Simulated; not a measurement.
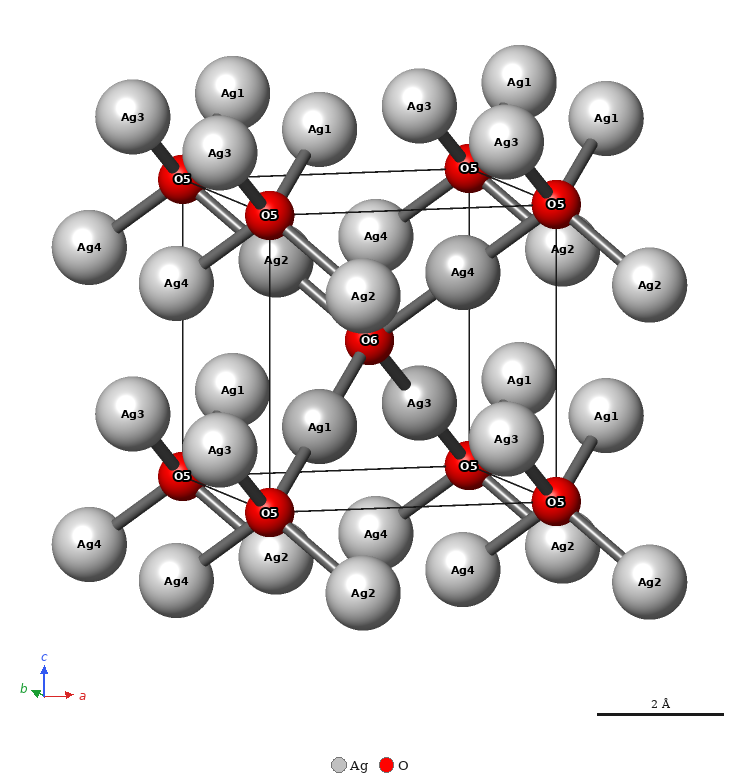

The input geometry (ball-and-stick view of the cell of the calculation, seen slightly off an axis; neighbours outside the cell are drawn fainter; atoms are numbered from 1 in the order of the input).

**Single-point calculation of Ag2O**

System: Ag2O (Pn-3m, 6 atoms in the cell).
Method: DFT, r2SCAN, plane waves, PAW, Ueff = 3 eV on Ag d, no spin polarisation.

The structure derives from an entry of the Crystallography Open Database. Figures and captions count atoms from 1; the log counts them from 0 in places.

### Output
```
Ag: projections on atomic orbitals take those of the free atom [Ar 3d10] 4s2 4p6 4d10 5s1, of charge +0.00 (hamiltonian.pseudopotentials.projection_atoms); the dataset's partial waves leave at most 1.2e-5 of an orbital's norm unspanned inside its sphere
O: projections on atomic orbitals take those of the free atom [He] 2s2 2p4, of charge +0.00 (hamiltonian.pseudopotentials.projection_atoms); the dataset's partial waves leave at most 1.9e-8 of an orbital's norm unspanned inside its sphere
Engine: dft, aarch64-unknown-linux-gnu
Pseudopotentials: kind: paw
Pseudopotential: Ag, paw, valence charge 19, recommended cutoff 500 eV (meta_gga), Ag.paw
Pseudopotential: O, paw, valence charge 6, recommended cutoff 500 eV (meta_gga), O.paw
Functional definition: r2SCAN
  parameter k0 = 0.174
  parameter k1 = 0.065
  parameter a1 = 4.9479
  exchange = r2scan_x(k0 = k0, k1 = k1, a1 = a1)
  correlation = r2scan_c
Crystal: 6 atoms, lattice volume = 107.593 Å³
Basis set: ecut = 500 eV, 2777 PW (Γ), exchange–correlation on 144×144×144 points (64 copies of the dense FFT grid, shifted against one another)
Bands: 53, of which v1, the nominal top of the filled ones, is band 44 counted from 1 (43 counted from 0)
Symmetry: 48 space group operations
Space group: Pn-3m (ITA 224), of the structure as read, at distance tolerance 4.8e-5 Å
k-points: 35 of 512
Non-local potential: Ag, projectors of the file, l = 0: 3, l = 1: 2, l = 2: 2, l = 3: 1
Non-local potential: O, projectors of the file, l = 0: 2, l = 1: 2, l = 2: 1
PAW form: soft (Blöchl's): semilocal exchange-correlation on the pseudo side does not see the compensation charge
PAW frozen core: Ag, regenerated for the run's functional (the file was generated under x = pbe(κ = 0.804, μ = 0.2195149727645171), c = pbe(β = 0.06672455060314922))
PAW frozen core: O, regenerated for the run's functional (the file was generated under x = pbe(κ = 0.804, μ = 0.2195149727645171), c = pbe(β = 0.06672455060314922))
PAW one-centre angular grid: Ag, 590 points (default); XC on 160 Gauss nodes
PAW one-centre angular grid: O, 302 points (default); XC on 160 Gauss nodes
Initial density: superposition of atomic densities (chi_scale 0.1, normalization cell, long waves of neutral atoms under a Hubbard term (reshape's long-wave potential 0.00 eV rms, cloud 2.11 Å wide))
Initial wavefunctions: pseudopotential atomic-orbital guess
Functional: x = r2scan, c = r2scan; τ floored in thin density (d = 2e-4 eV/Å³)
iter 1 solved again at ethr=2.97e-3 eV; its pass at ethr=3.10e-3 eV (dr2=2.62e0 eV) is discarded
SCF iter   1: F=-31545.626983 eV  HF=-31547.533626 eV  |F-HF|=1.91e0  |Δ(HF+E_count)|=         —  Δρ=5.69e-2  dr2=2.63e0  dr2_τ=5.20e-2  ethr=2.97e-3  ⟨swp⟩=1.0  Hψ=8306  notcnv=0
preconditioner: auto → Resta (q_TF=auto, 2.638 Å⁻¹)  ε∞=6.3  [insulator: Δε(μ)=0.014 eV  Ē_g=11.659 eV  σ=0.010 eV  W_gap=0.64  n_scr=26 (ndim 8)  ℏωp=26.8 eV  f_vac=0.022  D(μ)=0.45/eV (n_scr^D=0)  ε∞_Penn≈6.3]
SCF iter   2: F=-31547.334661 eV  HF=-31547.271652 eV  |F-HF|=6.30e-2  |Δ(HF+E_count)|=   2.62e-1  Δρ=1.95e-2  dr2=2.16e-1  dr2_τ=1.05e-1  ethr=2.97e-3  ⟨swp⟩=2.5  Hψ=3316  notcnv=0
SCF iter   3: F=-31547.396568 eV  HF=-31547.351956 eV  |F-HF|=4.46e-2  |Δ(HF+E_count)|=   8.03e-2  Δρ=1.12e-2  dr2=5.45e-2  dr2_τ=6.39e-3  ethr=2.45e-4  ⟨swp⟩=2.0  Hψ=3465  notcnv=0  defer=92
SCF iter   4: F=-31547.400786 eV  HF=-31547.401423 eV  |F-HF|=6.37e-4  |Δ(HF+E_count)|=   4.95e-2  Δρ=1.68e-3  dr2=2.54e-3  dr2_τ=4.40e-4  ethr=6.19e-5  ⟨swp⟩=2.0  Hψ=3088  notcnv=0  defer=101
SCF iter   5: F=-31547.401588 eV  HF=-31547.401497 eV  |F-HF|=9.08e-5  |Δ(HF+E_count)|=   7.38e-5  Δρ=6.59e-4  dr2=5.06e-4  dr2_τ=3.00e-5  ethr=2.88e-6  ⟨swp⟩=2.0  Hψ=3476  notcnv=0  defer=101
SCF iter   6: F=-31547.401684 eV  HF=-31547.401691 eV  |F-HF|=7.06e-6  |Δ(HF+E_count)|=   1.94e-4  Δρ=1.97e-4  dr2=4.15e-5  dr2_τ=2.99e-6  ethr=5.75e-7  ⟨swp⟩=2.1  Hψ=2950  notcnv=0  defer=101
SCF iter   7: F=-31547.401690 eV  HF=-31547.401690 eV  |F-HF|=2.52e-7  |Δ(HF+E_count)|=   3.35e-7  Δρ=4.89e-5  dr2=2.17e-6  dr2_τ=1.22e-7  ethr=4.71e-8  ⟨swp⟩=2.0  Hψ=2734  notcnv=0  defer=101
SCF iter   8: F=-31547.401691 eV  HF=-31547.401691 eV  |F-HF|=2.12e-8  |Δ(HF+E_count)|=   3.52e-7  Δρ=7.07e-6  dr2=5.32e-8  dr2_τ=2.13e-9  ethr=1.14e-10  ⟨swp⟩=8.0  Hψ=8772  notcnv=0
SCF 1 converged in 8 iterations: F = -31547.401691 eV  dr2 = 5.32e-8
  greatest PAW one-centre occupation: 1.001 electrons in one spin orbital (limit 2), on the Ag atom at site 0 (counted from 0), in its partial waves of l = 1
SCF converged after 8 iterations
Free energy (F): -31547.401691 eV
Harris-Foulkes:  -31547.401691 eV  (|F-HF|=2.12e-8)
Internal energy: -31547.401691 eV  (E = F + TS)
E sigma→0 (E₀):  -31547.401691 eV
Fermi energy:    9.991794 eV
--- Per-component energies (eV) ---
  E_band       = -1490.304792
  E_kinetic    = 2463.017913
  E_local      = -11824.738539  (includes V_loc(G=0)·N_el)
  E_nonlocal   = 428.975917
  E_hartree    = 5227.771216
  E_xc         = -854.358457
  E_vxc        = -1254.426276  (∫ρ·V_xc dr)
  E_hubbard    = 1.108441  (on-site DFT+U / exact-exchange correction)
  E_vhub       = -56.575090  (the Hubbard potential's part of the band-sum identity)
  E_paw        = -16014.897825  (= ΣΔE_a)
  E_vpaw       = -1791.251594  (= ΣTr[D̂ρ^β])
  E_aug_tail   = 0.002211  (compensation charges beyond the density's cutoff)
  E_vtau       = 89.136546  (kinetic-family band-sum trace: ∫τ·v_τ [+ j·A + Jᵃ·Aᵃ] dr)
  E_ewald      = -10972.181442
  E_core_change = -2.101125  (= ΣΔE_core)
  E_smearing   = -0.000000  (= −TS)
  E_closure    = 0.000000  (closes the sum)
  Σ components = -31547.401691   (vs F -31547.401691, Δ=0.00e0)
--- Forces (eV/Å), atoms counted from 1 ---
  atom   1  Ag     0.00000000    -0.00000000     0.00000000
  atom   2  Ag     0.00000000    -0.00000000     0.00000000
  atom   3  Ag     0.00000000    -0.00000000     0.00000000
  atom   4  Ag     0.00000000    -0.00000000     0.00000000
  atom   5  O      0.00000000     0.00000000     0.00000000
  atom   6  O      0.00000000     0.00000000     0.00000000
  max |Σ_I F_I| component: 9.25e-18 eV/Å
--- Stress (GPa, compression-positive) ---
        2.200238      -0.000000      -0.000000
       -0.000000       2.200238       0.000000
       -0.000000       0.000000       2.200238
  P = ⅓ Tr σ = 2.2002 GPa (22.002 kbar)
--- Band table (eV; the first three rows and the last of 35) ---
  k-point 0: bands = ["-82.9205", "-82.9186", "-82.9186", "-82.9186", "-45.5990", "-45.5738", "-45.5738", "-45.5738", "-45.5734", "-45.5734", "-45.5598", "-45.5598", "-45.5598", "-45.5519", "-45.5519", "-45.5519", "-9.5180", "-8.7583", "2.8642", "2.8642", "2.8642", "4.6179", "4.6179", "4.9242", "4.9242", "4.9242", "5.2072", "5.7229", "5.7229", "5.9725", "5.9725", "5.9725", "6.0964", "6.0964", "6.0964", "6.2130", "6.2130", "6.2130", "6.6854", "6.6854", "6.6854", "9.7971", "9.7971", "9.7971", "10.1862", "12.7519", "12.7519", "17.9793", "17.9793", "17.9793", "19.4360", "19.4386", "19.4386"]
  k-point 1: bands = ["-82.9204", "-82.9187", "-82.9186", "-82.9186", "-45.5981", "-45.5747", "-45.5736", "-45.5736", "-45.5730", "-45.5727", "-45.5603", "-45.5596", "-45.5596", "-45.5528", "-45.5523", "-45.5523", "-9.4914", "-8.7900", "2.9213", "2.9213", "2.9452", "4.6138", "4.6587", "4.8865", "4.8865", "4.9450", "5.2685", "5.6345", "5.7366", "5.7524", "5.7524", "5.9430", "6.0415", "6.0415", "6.0818", "6.1167", "6.1781", "6.1781", "6.6272", "7.0318", "7.0318", "9.4156", "9.7502", "9.7502", "10.4071", "12.9592", "13.0396", "17.5954", "17.9339", "17.9339", "18.9168", "19.2192", "19.2192"]
  k-point 2: bands = ["-82.9201", "-82.9188", "-82.9185", "-82.9185", "-45.5953", "-45.5774", "-45.5733", "-45.5733", "-45.5716", "-45.5705", "-45.5619", "-45.5591", "-45.5591", "-45.5553", "-45.5532", "-45.5532", "-9.4149", "-8.8791", "3.0860", "3.0860", "3.1786", "4.5659", "4.6863", "4.6863", "4.7800", "4.9988", "5.3817", "5.4457", "5.5185", "5.5185", "5.7761", "5.8667", "5.8690", "5.9722", "5.9722", "6.0402", "6.1522", "6.1522", "6.5788", "7.5503", "7.5503", "8.6395", "9.6178", "9.6178", "10.9691", "13.3512", "13.5370", "17.4463", "17.8215", "17.8251", "17.8251", "18.7881", "18.7881"]
  k-point 34: bands = ["-82.9197", "-82.9197", "-82.9197", "-82.9196", "-45.6000", "-45.5794", "-45.5794", "-45.5794", "-45.5649", "-45.5649", "-45.5649", "-45.5540", "-45.5540", "-45.5539", "-45.5539", "-45.5539", "-9.4807", "-8.7854", "3.0421", "3.0421", "3.0421", "4.8466", "4.8466", "4.8466", "5.2395", "5.2395", "5.2960", "5.2960", "5.2960", "5.9603", "5.9603", "5.9603", "6.1154", "6.1154", "6.1210", "6.1210", "6.1210", "6.1869", "6.1869", "6.1869", "7.6129", "9.0860", "9.0860", "9.0860", "13.2491", "13.2491", "13.2491", "15.4503", "15.4503", "15.4503", "16.5479", "16.8838", "23.7782"]
Occupation matrices written to [file]
```

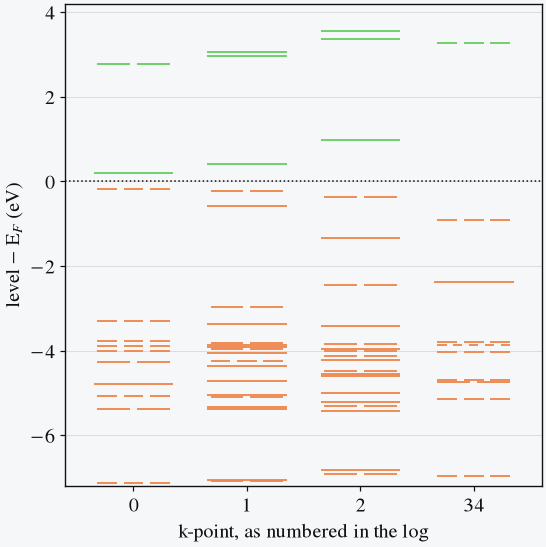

Kohn–Sham levels near the Fermi level (dotted) at the few k-points that the log prints; levels within 0.02 eV of each other stand side by side. Among these points the highest filled and lowest empty levels are 0.39 eV apart, which is the gap on the mesh.

The run was set up as follows.

### The input
```yaml
crystal:
  lattice:
    - [4.7562195589, 0.0, 0.0]
    - [0.0, 4.7562195589, 0.0]
    - [0.0, 0.0, 4.7562195589]
  atoms:
    - { symbol: Ag, position: [0.25, 0.25, 0.25] }
    - { symbol: Ag, position: [0.25, 0.75, 0.75] }
    - { symbol: Ag, position: [0.75, 0.75, 0.25] }
    - { symbol: Ag, position: [0.75, 0.25, 0.75] }
    - { symbol: O, position: [0.0, 0.0, 0.0] }
    - { symbol: O, position: [0.5, 0.5, 0.5] }
basis:
  ecutwfc: 500
kpoints:
  mp_grid: { grid: [8, 8, 8] }
hamiltonian:
  xc: r2scan
  hubbard: { sites: [{ species: Ag, l: d, u_eff: 3.0 }], double_counting: fll }
scf:
  occupations: { method: gaussian, width: 0.01 }
  lower_state_search: standard
output:
  forces: true
  eigenvalues: true
  stress: true
```

Launched with:
```bash
dft run input.yaml --threads 2 --pin off --max-ram 5120MiB --backend cpu --events-out ev --progress --plain --runs-dir out
```

### Results in brief

- outcome: converged
- space group (tolerance 0.01 Å): Pn-3m (224)
- electrons treated: 88
- free energy: −31547.4017 eV
- Fermi energy: 9.992 eV
- gap on the k-point mesh: 0.39 eV
- pressure: 2.20 GPa
- largest force (length of the vector): under 0.001 eV/Å
- hardware: 2 threads of Arm Neoverse V1, 24 GiB of memory available, shared host
- wall time: 19 s (CPU time 37 s)
- peak memory: 0.79 GiB

### Remarks

Settings chosen away from the usual ones: hamiltonian.hubbard set to {"sites": [{"species": "Ag", "l": "d", "u_eff": 3.0}], "double_counting": "fll"}; scf.lower_state_search set to standard.
